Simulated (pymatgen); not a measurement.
# X-ray and neutron powder patterns of SrFe₂P₂

SrFe₂P₂, tetragonal, space group I4/mmm (No. 139), a = 3.790 Å and c = 11.340 Å (computed by DFT). The two patterns below are simulations from the same structure, for Fe Kα radiation (1.9373 Å) and neutrons of 1.622 Å (without magnetic scattering). The axis d doesn’t depend on the wavelength, so lines of the same planes stand at the same place.

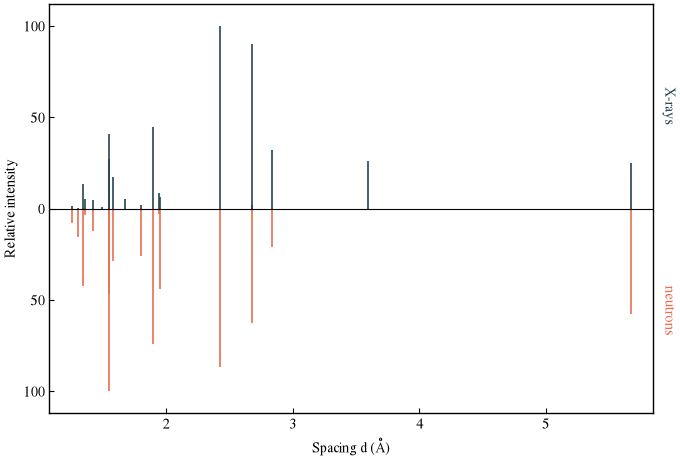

In the range that both cover, (112) (d = 2.423 Å) is the strongest line with X-rays and (116) (d = 1.545 Å) with neutrons. (116) goes from 41 % with X-rays to 100 % with neutrons. (103) goes from 90 % with X-rays to 63 % with neutrons. X-rays scatter from electrons, so Sr with 38 of them outweighs P with 15, and the atoms' scattering falls off towards small d. Neutrons scatter from nuclei, without such a fall-off, and with scattering lengths that have nothing to do with the number of electrons: 7.0 fm for Sr, 9.4 fm for Fe and 5.1 fm for P. The X-ray pattern was computed with B factors of 0.9 to 1.3 Å², the neutron pattern with the atoms at rest. Both patterns are scaled to their strongest line in the range shown; lines under about 1 % are missing. Whether SrFe₂P₂ takes this structure at room conditions isn't tested here.

Wall times of the underlying runs (pymatgen, SrFe2P2), all on 1 thread of Arm Neoverse V1, shared host:

| run | wall time |
| --- | --- |
| X-ray powder pattern | 1.6 s |
| neutron powder pattern | 1.6 s |
